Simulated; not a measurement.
**Single-point calculation, with input and output: TaCo3**

- system: TaCo3 (Pm-3m, 4 atoms in the cell)
- method: DFT, LDA, PAW with the program's default frozen-core files, scalar-relativistic, no spin polarisation

The structure derives from an entry of the Crystallography Open Database. It belongs to a series of runs on one base structure; here: no spin polarisation, PAW files.

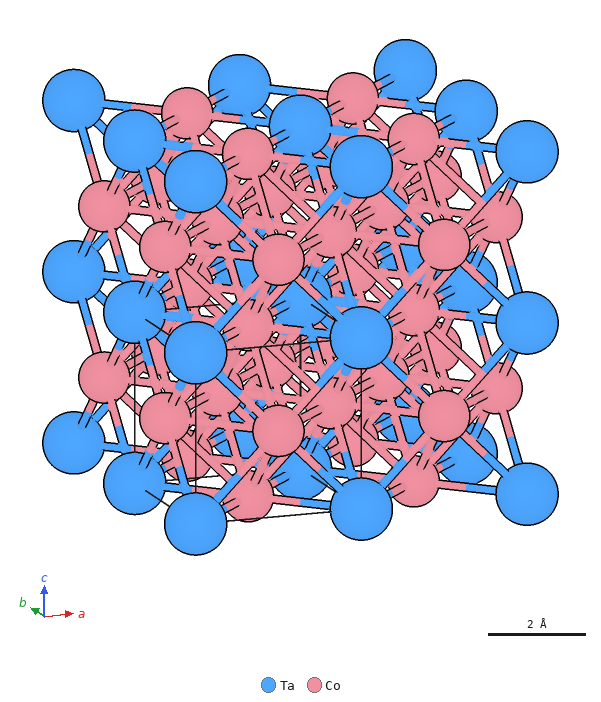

**Figure 1.** The input geometry (ball-and-stick view of the cell of the calculation, repeated 2 × 2 × 2, seen slightly off an axis). An atom can appear more than once, as a periodic image.

Input:
```yaml
crystal:
  lattice:
    - [3.67, 0.0, 0.0]
    - [0.0, 3.67, 0.0]
    - [0.0, 0.0, 3.67]
  atoms:
    - { symbol: Ta, position: [0.0, 0.0, 0.0] }
    - { symbol: Co, position: [0.0, 0.5, 0.5] }
    - { symbol: Co, position: [0.5, 0.0, 0.5] }
    - { symbol: Co, position: [0.5, 0.5, 0.0] }
kpoints:
  mp_grid: { grid: [9, 9, 9] }
scf:
  occupations: { method: fermi_dirac, width: 0.08 }
  lower_state_search: "off"
hamiltonian:
  xc: lda
  pseudopotentials: { kind: paw }
output:
  forces: true
  stress: true
  eigenvalues: true
  populations: true
  dos: { projected: true, de: 0.1, e_range: [-8, 5] }
```

Run on 2 threads of Arm Neoverse V2, 24 GiB of memory available, shared host.

Command:
```bash
dft run input.yaml --threads 2 --pin off --max-ram 6144MiB --backend cpu --events-out ev --progress --plain --runs-dir out
```

What the program printed:
```
Engine: dft, aarch64-unknown-linux-gnu
Pseudopotentials: kind: paw
Pseudopotential: Ta, paw, valence charge 13, recommended cutoff 420 eV (normal), Ta.paw
Pseudopotential: Co, paw, valence charge 17, recommended cutoff 420 eV (normal), Co.paw
Functional definition: SPW92
  exchange = slater_x
  correlation = pw_c
Crystal: 4 atoms, lattice volume = 49.431 Å³
Basis set: ecut = 420 eV, 949 PW (Γ)
Bands: 39, of which v1, the nominal top of the filled ones, is band 32 counted from 1 (31 counted from 0)
Symmetry: 48 space group operations
Space group: Pm-3m (ITA 221), of the structure as read, at distance tolerance 3.7e-5 Å
k-points: 35 of 729
Non-local potential: Ta, projectors of the file, l = 0: 3, l = 1: 2, l = 2: 2, l = 3: 1
Non-local potential: Co, projectors of the file, l = 0: 3, l = 1: 2, l = 2: 3, l = 3: 1
PAW form: soft (Blöchl's): semilocal exchange-correlation on the pseudo side does not see the compensation charge
PAW frozen core: Ta, regenerated for the run's functional, and the local potential with it (the file was generated under x = pbe(κ = 0.804, μ = 0.2195149727645171), c = pbe(β = 0.06672455060314922))
PAW frozen core: Co, regenerated for the run's functional, and the local potential with it (the file was generated under x = pbe(κ = 0.804, μ = 0.2195149727645171), c = pbe(β = 0.06672455060314922))
PAW one-centre angular grid: Ta, 590 points (default); XC on 64 Gauss nodes
PAW one-centre angular grid: Co, 590 points (default); XC on 64 Gauss nodes
Initial density: superposition of atomic densities (neutral atoms: chi_scale 0, normalization atom), corrected by the library's trained network
Initial wavefunctions: pseudopotential atomic-orbital guess
Functional: x = slater, c = lda
SCF iter   1: F=—  HF=-24871.948461 eV  |F-HF|=—  |Δ(HF+E_count)|=         —  Δρ=1.45e-2  dr2=4.37e-2  ethr=1.77e-3  ⟨swp⟩=6.0  Hψ=4537  notcnv=0
preconditioner: auto → Kerker (q_TF=auto, 2.848 Å⁻¹)  [metal: Δε(μ)=0.028 eV  Ē_g=4.593 eV  σ=0.080 eV  W_gap=0.09  n_scr=18 (ndim 8)  ℏωp=29.9 eV  f_vac=0.000  D(μ)=4.31/eV (n_scr^D=56)]
SCF iter   2: F=—  HF=-24871.943733 eV  |F-HF|=—  |Δ(HF+E_count)|=   4.73e-3  Δρ=4.79e-3  dr2=4.10e-3  ethr=6.82e-5  ⟨swp⟩=2.4  Hψ=2358  notcnv=0  defer=5
SCF iter   3: F=—  HF=-24871.943296 eV  |F-HF|=—  |Δ(HF+E_count)|=   4.37e-4  Δρ=1.45e-3  dr2=4.82e-4  ethr=6.41e-6  ⟨swp⟩=1.2  Hψ=1546  notcnv=0  defer=5
SCF iter   4: F=—  HF=-24871.943230 eV  |F-HF|=—  |Δ(HF+E_count)|=   6.61e-5  Δρ=2.00e-4  dr2=1.64e-5  ethr=7.53e-7  ⟨swp⟩=1.3  Hψ=1460  notcnv=0  defer=5
SCF iter   5: F=—  HF=-24871.943206 eV  |F-HF|=—  |Δ(HF+E_count)|=   2.34e-5  Δρ=4.18e-5  dr2=6.96e-7  ethr=2.57e-8  ⟨swp⟩=2.1  Hψ=1833  notcnv=0  defer=5
SCF iter   6: F=—  HF=-24871.943207 eV  |F-HF|=—  |Δ(HF+E_count)|=   2.31e-7  Δρ=2.09e-5  dr2=1.57e-7  ethr=1.56e-10  ⟨swp⟩=6.2  Hψ=6017  notcnv=0
SCF iter   7: F=-24871.943207 eV  HF=-24871.943207 eV  |F-HF|=8.19e-9  |Δ(HF+E_count)|=   1.91e-9  Δρ=5.64e-6  dr2=8.86e-9  ethr=1.56e-10  ⟨swp⟩=4.0  Hψ=3977  notcnv=0
SCF 1 converged in 7 iterations: F = -24871.943207 eV  dr2 = 8.86e-9
  greatest PAW one-centre occupation: 1.001 electrons in one spin orbital (limit 2), on the Co atom at site 2 (counted from 0), in its partial waves of l = 1
```

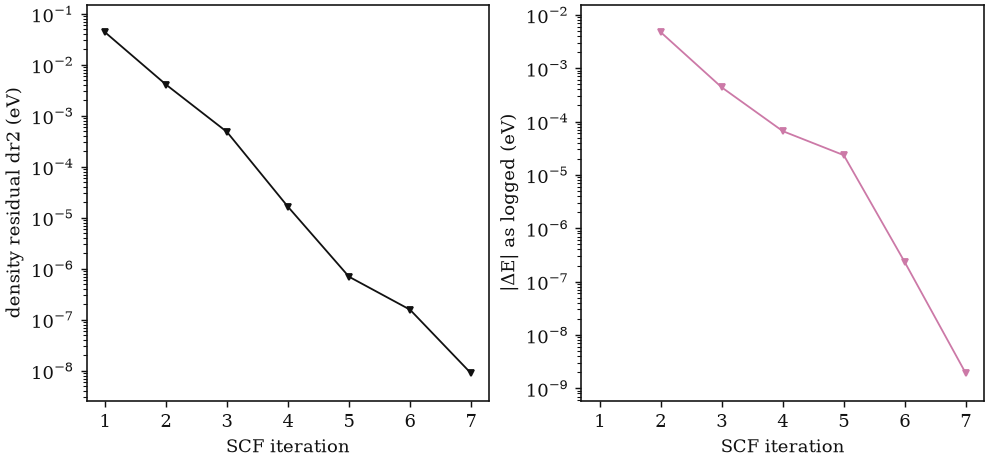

**Figure 2.** Convergence of the self-consistent field: density residual dr2 and size of the energy change against the SCF iteration. The residual falls at every step.

```
SCF converged after 7 iterations
Free energy (F): -24871.943207 eV
Harris-Foulkes:  -24871.943207 eV  (|F-HF|=8.19e-9)
Internal energy: -24871.849072 eV  (E = F + TS)
E sigma→0 (E₀):  -24871.896139 eV
Entropy (-TS):   -0.094135 eV (-23.534 meV/atom)
Fermi energy:    18.694855 eV
--- Per-component energies (eV) ---
  E_band       = -815.133968
  E_kinetic    = 1732.437613
  E_local      = -9543.902367  (includes V_loc(G=0)·N_el)
  E_nonlocal   = 1394.528399
  E_hartree    = 4002.871987
  E_xc         = -690.904128
  E_vxc        = -819.516608  (∫ρ·V_xc dr)
  E_paw        = -12504.839477  (= ΣΔE_a)
  E_vpaw       = -1584.432845  (= ΣTr[D̂ρ^β])
  E_aug_tail   = 0.000213  (compensation charges beyond the density's cutoff)
  E_ewald      = -9263.554966
  E_core_change = 1.513655  (= ΣΔE_core)
  E_smearing   = -0.094135  (= −TS)
  E_closure    = -0.000000  (closes the sum)
  Σ components = -24871.943207   (vs F -24871.943207, Δ=0.00e0)
--- Forces (eV/Å), atoms counted from 1 ---
  atom   1  Ta    -0.00000000     0.00000000     0.00000000
  atom   2  Co     0.00000000    -0.00000000    -0.00000000
  atom   3  Co    -0.00000000    -0.00000000    -0.00000000
  atom   4  Co     0.00000000     0.00000000    -0.00000000
  max |Σ_I F_I| component: 1.31e-28 eV/Å
--- Stress (GPa, compression-positive) ---
      -22.313749       0.000000      -0.000000
        0.000000     -22.313749       0.000000
        0.000000       0.000000     -22.313749
  P = ⅓ Tr σ = -22.3137 GPa (-223.137 kbar)
--- Band table (eV; the first three rows and the last of 35) ---
  k-point 0: bands = ["-75.2078", "-75.1747", "-75.1747", "-49.0291", "-38.9583", "-38.9583", "-38.9583", "-38.8904", "-38.8904", "-38.8904", "-38.7902", "-38.7902", "-38.7902", "-15.5269", "-15.5269", "-15.5269", "10.0696", "13.7707", "13.7707", "14.9909", "14.9909", "14.9909", "15.0046", "17.2602", "17.2602", "17.2602", "18.4909", "18.4909", "18.9044", "19.1688", "19.1688", "19.1688", "21.2044", "21.2044", "21.6517", "21.6517", "21.6517", "22.9650", "22.9650"]
  k-point 1: bands = ["-75.2070", "-75.1756", "-75.1747", "-49.0291", "-38.9559", "-38.9559", "-38.9544", "-38.8912", "-38.8912", "-38.8907", "-38.7941", "-38.7919", "-38.7919", "-15.5372", "-15.5273", "-15.5273", "10.2450", "13.8725", "13.8727", "15.0535", "15.0580", "15.0668", "15.0668", "17.1879", "17.3113", "17.3113", "18.4273", "18.5038", "18.8424", "18.9071", "18.9071", "19.1689", "20.4554", "21.1097", "21.2634", "21.2634", "21.8499", "22.9413", "23.5255"]
  k-point 2: bands = ["-75.2044", "-75.1781", "-75.1747", "-49.0290", "-38.9490", "-38.9490", "-38.9433", "-38.8935", "-38.8935", "-38.8913", "-38.8052", "-38.7964", "-38.7964", "-15.5631", "-15.5283", "-15.5283", "10.7510", "14.0929", "14.1554", "15.2156", "15.2358", "15.2931", "15.2931", "16.9807", "17.4550", "17.4550", "18.2408", "18.2935", "18.2935", "18.5219", "18.6686", "19.1693", "19.2521", "20.6173", "20.6173", "20.8677", "21.7982", "22.8832", "24.6103"]
  k-point 34: bands = ["-75.1863", "-75.1853", "-75.1853", "-49.0247", "-38.9679", "-38.9673", "-38.9673", "-38.9546", "-38.8415", "-38.8415", "-38.8409", "-38.7748", "-38.7748", "-15.5816", "-15.5799", "-15.5799", "13.8912", "13.9645", "13.9645", "14.6864", "16.9784", "16.9784", "17.0602", "17.2707", "17.3419", "17.3419", "17.4058", "17.4058", "18.1481", "18.5122", "18.5122", "18.9622", "19.0600", "19.6548", "19.6548", "20.6568", "20.6568", "21.1454", "22.7435"]
--- Löwdin populations: 4 sites ---
  site symbol       q [e]
     0     Ta     13.0082
     1     Co     16.7653
     2     Co     16.7653
     3     Co     16.7653
  spilling = 0.010871 (of n_electrons = 64.000000)
```

File populations.tsv:
```
# site	symbol	l	j	q
# orbitals = lowdin
# n_electrons = 64.000000
# spilling = 0.010871
0	Ta	0_5S	-	1.962844
0	Ta	0_6S	-	1.020319
0	Ta	1_5P	-	5.987467
0	Ta	2_5D	-	4.037570
1	Co	0_3S	-	1.981421
1	Co	0_4S	-	0.839423
1	Co	1_3P	-	5.994220
1	Co	2_3D	-	7.950285
2	Co	0_3S	-	1.981421
2	Co	0_4S	-	0.839423
2	Co	1_3P	-	5.994220
2	Co	2_3D	-	7.950285
3	Co	0_3S	-	1.981421
3	Co	0_4S	-	0.839423
3	Co	1_3P	-	5.994220
3	Co	2_3D	-	7.950285
```

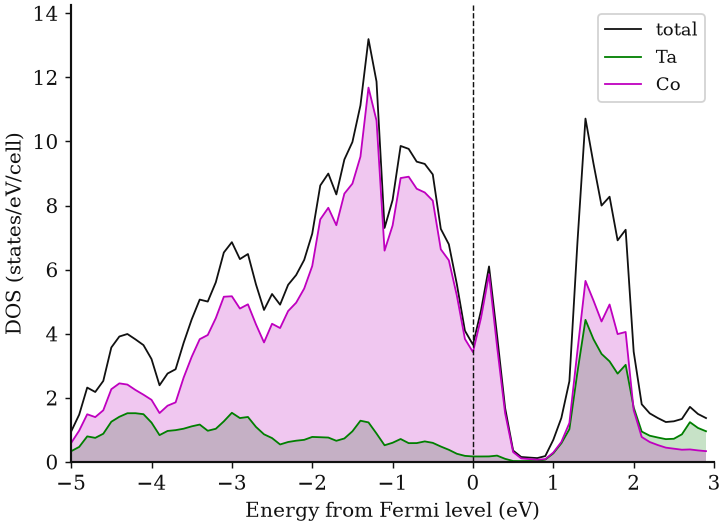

**Figure 3.** Density of states (projected on Löwdin-orthogonalised atomic shells), with energies from the Fermi level. There are states at the Fermi level: a metal at this level of theory.

Key numbers:

| quantity | value |
| --- | --- |
| outcome | converged |
| space group (tolerance 0.01 Å) | Pm-3m (221) |
| electrons treated | 64 |
| free energy | −24871.9432 eV |
| Fermi energy | 18.695 eV |
| pressure | −22.31 GPa |
| electronic character | metal |
| largest force (length of the vector) | under 0.001 eV/Å |
| wall time | 2.4 s (CPU time 4.5 s) |
| peak memory | 0.35 GiB |

The run has no spin polarisation, so a magnetic state may lie lower. Spin–orbit coupling is left out, which matters for Ta. The cell is under a tension of 22 GPa at this level, so it is not at its equilibrium volume.
